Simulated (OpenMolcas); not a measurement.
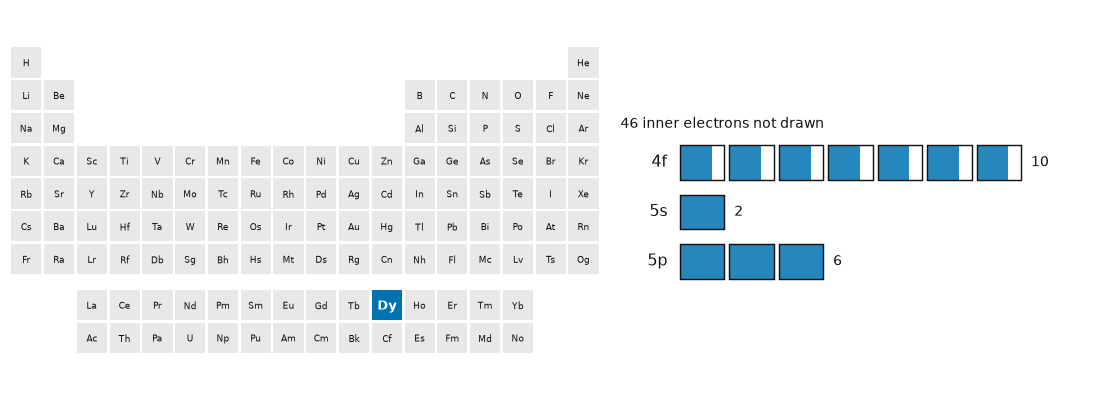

Left, the place of dysprosium in the periodic table; right, the outer shells of the leading configuration of the lowest level: a box for each of the 2l + 1 orbitals, shaded by the share of the shell that is filled, with the electron count at the right.

# Multiconfigurational calculation: Dy²⁺ (part 1 of 2)

- system: Dy²⁺, among 2 point charges of −0.5 e at 2.25 Å, linear (D∞h), whose field is part of the energies.
- method: state-averaged CASSCF, active space 10 electrons in the shell 4f, basis ANO-RCC-VTZP, DKH2 scalar Hamiltonian, spin-orbit coupling by RASSI with atomic mean-field integrals (OpenMolcas)

**Input file**
```
&GATEWAY
Coord
1

Dy 0.0 0.0 0.0
Basis=ANO-RCC-VTZP
Group=XYZ
NoMove
AngMom=0.0 0.0 0.0
AMFI
XField
1 Angstrom 0
0.000000 0.000000 2.250000 -0.500000
&SEWARD
&RASSCF
FileOrb=start.orb
Symmetry=1
Spin=5
nActEl=10 0 0
Inactive=15 12
Ras2=0 7
CIRoot=35 35 1
SDav=35
CIMx=300
Iter=120 100
PrWF=0.3
OrbListing=Nothing
MaxOrb=0
>>> COPY $Project.JobIph JOB001
&RASSCF
FileOrb=start.orb
Symmetry=1
Spin=3
nActEl=10 0 0
Inactive=15 12
Ras2=0 7
CIRoot=162 162 1
SDav=210
CIMx=300
Iter=120 100
PrWF=0.3
OrbListing=Nothing
MaxOrb=0
CIOnly
>>> COPY $Project.JobIph JOB002
&RASSCF
FileOrb=start.orb
Symmetry=1
Spin=1
nActEl=10 0 0
Inactive=15 12
Ras2=0 7
CIRoot=162 162 1
SDav=196
CIMx=300
Iter=120 100
PrWF=0.3
OrbListing=Nothing
MaxOrb=0
CIOnly
>>> COPY $Project.JobIph JOB003
&RASSI
NrOfJobIphs=3 32 106 31
1 2 3 4 5 6 7 8 9 10 11 12 13 14 15 16 17 18 19 20 21 22 23 24 25 26 27
28 29 30 31 32
1 2 3 4 5 6 7 8 9 10 11 12 13 14 15 16 17 18 19 20 21 22 23 24 25 26 27
28 29 30 31 32 33 34 35 36 37 38 39 40 41 42 43 44 45 46 47 48 49 50 51
52 53 54 55 56 57 58 59 60 61 62 63 64 65 66 67 68 69 70 71 72 73 74 75
76 77 78 79 80 81 82 83 84 85 86 87 88 89 90 91 92 93 94 95 96 97 98 99
100 101 102 103 104 105 106
1 2 3 4 5 6 7 8 9 10 11 12 13 14 15 16 17 18 19 20 21 22 23 24 25 26 27
28 29 30 31
IphNames
JOB001
JOB002
JOB003
EJob
SpinOrbit
DIPRint=1.0
SOCoupling=1000.0
Subsets=2
Property=9
'ANGMOM' 1 'ANGMOM' 2 'ANGMOM' 3 'MLTPL  1' 1 'MLTPL  1' 2 'MLTPL  1' 3
'AMFI' 1 'AMFI' 2 'AMFI' 3
SOProperty=3
'ANGMOM' 1 'ANGMOM' 2 'ANGMOM' 3
```

The file start.orb holds starting orbitals from an earlier step. A driver script formed the levels outside the program, from RASSI's spin-orbit matrix and the active-space energies, averaged over the components of each term or state.

Command:
```bash
OMP_NUM_THREADS=1 MOLCAS_MEM=2252 MOLCAS_PROJECT=a pymolcas a.inp > a.log  # once for each step of the input, in one work folder
```

**Output (extracts)**
```
--- SEWARD ---
Basis set label: DY.ANO-RCC...8S7P5D3F2G1H.

      Electronic valence basis set:
      ------------------
      Associated Effective Charge  66.000000 au
      Associated Actual Charge     66.000000 au
      Nuclear Model: Point charge

      Shell  nPrim  nBasis  Cartesian Spherical Contaminant
         s      25       8        X
         p      22       7        X
         d      15       5                 X
         f      11       3                 X
         g       4       2                 X
         h       2       1                 X
                  Relativistic Douglas-Kroll-Hess integrals:
                    - DKH order of Hamiltonian: 2
                    - DKH order of Properties : 0
                  Atomic mean-field integrals
--- RASSCF ---
Wave function specifications:
      -----------------------------

      Number of closed shell electrons          54
      Number of electrons in active shells      10
      Max number of holes in RAS1 space          0
      Max nr of electrons in RAS3 space          0
      Number of inactive orbitals               27
      Number of active orbitals                  7
      Number of secondary orbitals              70
      Spin quantum number                      2.0
      State symmetry                             1
Orbital specifications:
      -----------------------

      Symmetry species                           1   2
                                                ag  au
      Frozen orbitals                            0   0
      Inactive orbitals                         15  12
      Active orbitals                            0   7
      RAS1 orbitals                              0   0
      RAS2 orbitals                              0   7
      RAS3 orbitals                              0   0
      Secondary orbitals                        36  34
      Deleted orbitals                           0   0
      Number of basis functions                 51  53
      Number of CSFs                            35
      Number of root(s) required                35
      Iter CI   SX   CI       RASSCF       Energy    max ROT     max BLB   max BLB  Level Ln srch  Step   QN
          iter iter root      energy       change     param      element    value   shift minimum  type update
 Nr of preliminary CI iterations:   1
      Total energies have been shifted. Add               -12000.00 au
        1   1   17    0  -146.15272838    0.00E+00   4.14E-02   19  35 2 -1.16E-01*  0.02   0.00    SX    NO
        2   1   14    0  -146.14251334    1.02E-02*  4.76E-02   16  32 2  1.58E-01*  0.00   0.00    SX    NO
        3   1   16    0  -146.11788069    2.46E-02*  6.44E-02   19  35 2 -2.12E-01*  0.12   0.00    SX    NO
        4   1   12    0  -146.07598876    4.19E-02*  7.90E-02   13  29 2  2.94E-01*  0.00   0.00    SX    NO
        5   1   15    0  -146.02761420    4.84E-02* -4.66E-02   13  29 2 -3.43E-01*  0.24   0.44    SX   YES
        6   1   14    0  -146.16986089   -1.42E-01* -5.50E-03   19  35 2  3.15E-02*  0.00   0.92    QN   YES
        7   1   14    0  -146.17102014   -1.16E-03* -1.29E-03   13  29 2 -7.86E-03*  0.00   0.82    QN   YES
        8   1   10    0  -146.17110175   -8.16E-05*  1.50E-04   19  42 2  6.39E-04*  0.00   0.97    QN   YES
        9   1    8    0  -146.17110249   -7.37E-07* -2.45E-05    7  26 2 -9.04E-05   0.00   0.94    QN   YES
       10   1    6    0  -146.17110251   -1.69E-08* -4.09E-06   11  21 2 -1.27E-05   0.00   1.06    QN   YES
       11   1    5    0  -146.17110251   -2.76E-10  -1.17E-06    9  18 1  2.02E-06   0.00   0.99    QN   YES
      Convergence after 11 iterations
       12   1    5    0  -146.17110251    0.00E+00  -1.17E-06   12  22 2  2.14E-07   0.00   0.99    QN   YES
      Natural orbitals and occupation numbers for root  1
      sym 2:   1.500000   1.500000   1.500000   1.000000   1.500000   1.500000   1.500000
      Natural orbitals and occupation numbers for root  2
      sym 2:   1.500000   1.500000   1.500000   1.000000   1.500000   1.500000   1.500000
      Natural orbitals and occupation numbers for root  3
      sym 2:   1.500000   1.500000   1.000000   2.000000   1.000000   1.500000   1.500000
::    RASSCF root number  1 Total energy: -12146.24716568
::    RASSCF root number  2 Total energy: -12146.24716568
::    RASSCF root number  3 Total energy: -12146.24599171
::    RASSCF root number  4 Total energy: -12146.24599171
::    RASSCF root number  5 Total energy: -12146.24557175
::    RASSCF root number  6 Total energy: -12146.24557175
::    RASSCF root number  7 Total energy: -12146.24531344
::    RASSCF root number  8 Total energy: -12146.24531344
::    RASSCF root number  9 Total energy: -12146.24506133
::    RASSCF root number 10 Total energy: -12146.24506133
::    RASSCF root number 11 Total energy: -12146.24485188
::    RASSCF root number 12 Total energy: -12146.24485188
::    RASSCF root number 13 Total energy: -12146.24476894
::    RASSCF root number 14 Total energy: -12146.17293591
::    RASSCF root number 15 Total energy: -12146.17237211
::    RASSCF root number 16 Total energy: -12146.17237211
::    RASSCF root number 17 Total energy: -12146.17123386
::    RASSCF root number 18 Total energy: -12146.17122578
::    RASSCF root number 19 Total energy: -12146.17122578
::    RASSCF root number 20 Total energy: -12146.16950173
::    RASSCF root number 21 Total energy: -12146.16950173
::    RASSCF root number 22 Total energy: -12146.12873851
::    RASSCF root number 23 Total energy: -12146.12873851
::    RASSCF root number 24 Total energy: -12146.12862261
::    RASSCF root number 25 Total energy: -12146.12862261
::    RASSCF root number 26 Total energy: -12146.12848585
::    RASSCF root number 27 Total energy: -12146.12837504
::    RASSCF root number 28 Total energy: -12146.12837504
::    RASSCF root number 29 Total energy: -12146.12798267
::    RASSCF root number 30 Total energy: -12146.12798267
--- RASSCF ---
Wave function specifications:
      -----------------------------

      Number of closed shell electrons          54
      Number of electrons in active shells      10
      Max number of holes in RAS1 space          0
      Max nr of electrons in RAS3 space          0
      Number of inactive orbitals               27
      Number of active orbitals                  7
      Number of secondary orbitals              70
      Spin quantum number                      1.0
      State symmetry                             1
Orbital specifications:
      -----------------------

      Symmetry species                           1   2
                                                ag  au
      Frozen orbitals                            0   0
      Inactive orbitals                         15  12
      Active orbitals                            0   7
      RAS1 orbitals                              0   0
      RAS2 orbitals                              0   7
      RAS3 orbitals                              0   0
      Secondary orbitals                        36  34
      Deleted orbitals                           0   0
      Number of basis functions                 51  53
      Number of CSFs                           210
      Number of root(s) required               162
      Iter CI   SX   CI       RASSCF       Energy    max ROT     max BLB   max BLB  Level Ln srch  Step   QN
          iter iter root      energy       change     param      element    value   shift minimum  type update
 Nr of preliminary CI iterations:   1
        1   1    0    0-12146.07045726    0.00E+00   0.00E+00   14  30 2 -9.39E-03*  0.00   0.00    SX    NO
      Natural orbitals and occupation numbers for root  1
      sym 2:   1.458903   1.428452   1.400808   1.423674   1.400808   1.428452   1.458903
      Natural orbitals and occupation numbers for root  2
      sym 2:   1.458524   1.447691   1.407493   1.400523   1.398670   1.428437   1.458663
      Natural orbitals and occupation numbers for root  3
      sym 2:   1.458663   1.428437   1.398670   1.458524   1.407493   1.400523   1.447691
::    RASSCF root number  1 Total energy: -12146.15756747
::    RASSCF root number  2 Total energy: -12146.15755904
::    RASSCF root number  3 Total energy: -12146.15755904
::    RASSCF root number  4 Total energy: -12146.15753145
::    RASSCF root number  5 Total energy: -12146.15753145
::    RASSCF root number  6 Total energy: -12146.15747791
::    RASSCF root number  7 Total energy: -12146.15747791
::    RASSCF root number  8 Total energy: -12146.15739040
::    RASSCF root number  9 Total energy: -12146.15739040
::    RASSCF root number 10 Total energy: -12146.15726878
::    RASSCF root number 11 Total energy: -12146.15726878
::    RASSCF root number 12 Total energy: -12146.15712879
::    RASSCF root number 13 Total energy: -12146.15712879
::    RASSCF root number 14 Total energy: -12146.15704094
::    RASSCF root number 15 Total energy: -12146.15704094
::    RASSCF root number 16 Total energy: -12146.13434741
::    RASSCF root number 17 Total energy: -12146.13434741
::    RASSCF root number 18 Total energy: -12146.13339752
::    RASSCF root number 19 Total energy: -12146.13339752
::    RASSCF root number 20 Total energy: -12146.13270802
::    RASSCF root number 21 Total energy: -12146.13270802
::    RASSCF root number 22 Total energy: -12146.13221837
::    RASSCF root number 23 Total energy: -12146.13221837
::    RASSCF root number 24 Total energy: -12146.13193284
::    RASSCF root number 25 Total energy: -12146.13193284
::    RASSCF root number 26 Total energy: -12146.13184040
::    RASSCF root number 27 Total energy: -12146.12379656
::    RASSCF root number 28 Total energy: -12146.12379656
::    RASSCF root number 29 Total energy: -12146.12338173
::    RASSCF root number 30 Total energy: -12146.12338173
--- RASSCF ---
Wave function specifications:
      -----------------------------

      Number of closed shell electrons          54
      Number of electrons in active shells      10
      Max number of holes in RAS1 space          0
      Max nr of electrons in RAS3 space          0
      Number of inactive orbitals               27
      Number of active orbitals                  7
      Number of secondary orbitals              70
      Spin quantum number                      0.0
      State symmetry                             1
Orbital specifications:
      -----------------------

      Symmetry species                           1   2
                                                ag  au
      Frozen orbitals                            0   0
      Inactive orbitals                         15  12
      Active orbitals                            0   7
      RAS1 orbitals                              0   0
      RAS2 orbitals                              0   7
      RAS3 orbitals                              0   0
      Secondary orbitals                        36  34
      Deleted orbitals                           0   0
      Number of basis functions                 51  53
      Number of CSFs                           196
      Number of root(s) required               162
      Iter CI   SX   CI       RASSCF       Energy    max ROT     max BLB   max BLB  Level Ln srch  Step   QN
          iter iter root      energy       change     param      element    value   shift minimum  type update
 Nr of preliminary CI iterations:   1
        1   1    0    0-12145.99572110    0.00E+00   0.00E+00   14  30 2 -1.62E-02*  0.00   0.00    SX    NO
      Natural orbitals and occupation numbers for root  1
      sym 2:   1.581368   1.321557   1.586732   1.020686   1.586732   1.321557   1.581368
      Natural orbitals and occupation numbers for root  2
      sym 2:   1.528749   1.351066   1.787211   1.089313   1.268570   1.374152   1.600939
      Natural orbitals and occupation numbers for root  3
      sym 2:   1.600939   1.374152   1.268570   1.351066   1.787211   1.089313   1.528749
::    RASSCF root number  1 Total energy: -12146.10473056
::    RASSCF root number  2 Total energy: -12146.10466107
::    RASSCF root number  3 Total energy: -12146.10466107
::    RASSCF root number  4 Total energy: -12146.10446147
::    RASSCF root number  5 Total energy: -12146.10446147
::    RASSCF root number  6 Total energy: -12146.10415491
::    RASSCF root number  7 Total energy: -12146.10415491
::    RASSCF root number  8 Total energy: -12146.10376866
::    RASSCF root number  9 Total energy: -12146.10376866
::    RASSCF root number 10 Total energy: -12146.10331692
::    RASSCF root number 11 Total energy: -12146.10331692
::    RASSCF root number 12 Total energy: -12146.10277638
::    RASSCF root number 13 Total energy: -12146.10277638
::    RASSCF root number 14 Total energy: -12146.10205445
::    RASSCF root number 15 Total energy: -12146.10205445
::    RASSCF root number 16 Total energy: -12146.10096429
::    RASSCF root number 17 Total energy: -12146.10096429
::    RASSCF root number 18 Total energy: -12146.08743928
::    RASSCF root number 19 Total energy: -12146.08743928
::    RASSCF root number 20 Total energy: -12146.08722098
::    RASSCF root number 21 Total energy: -12146.08722098
::    RASSCF root number 22 Total energy: -12146.08677313
::    RASSCF root number 23 Total energy: -12146.07711079
::    RASSCF root number 24 Total energy: -12146.07711079
::    RASSCF root number 25 Total energy: -12146.07505849
::    RASSCF root number 26 Total energy: -12146.07505849
::    RASSCF root number 27 Total energy: -12146.07407923
::    RASSCF root number 28 Total energy: -12146.07407923
::    RASSCF root number 29 Total energy: -12146.07378742
::    RASSCF root number 30 Total energy: -12146.07378742
```

(Continued in part 2.) Outcome of the run: converged.

The OpenMolcas run behind this took 87 s on one thread of Arm Neoverse V1. The host was shared, so the time is rough.
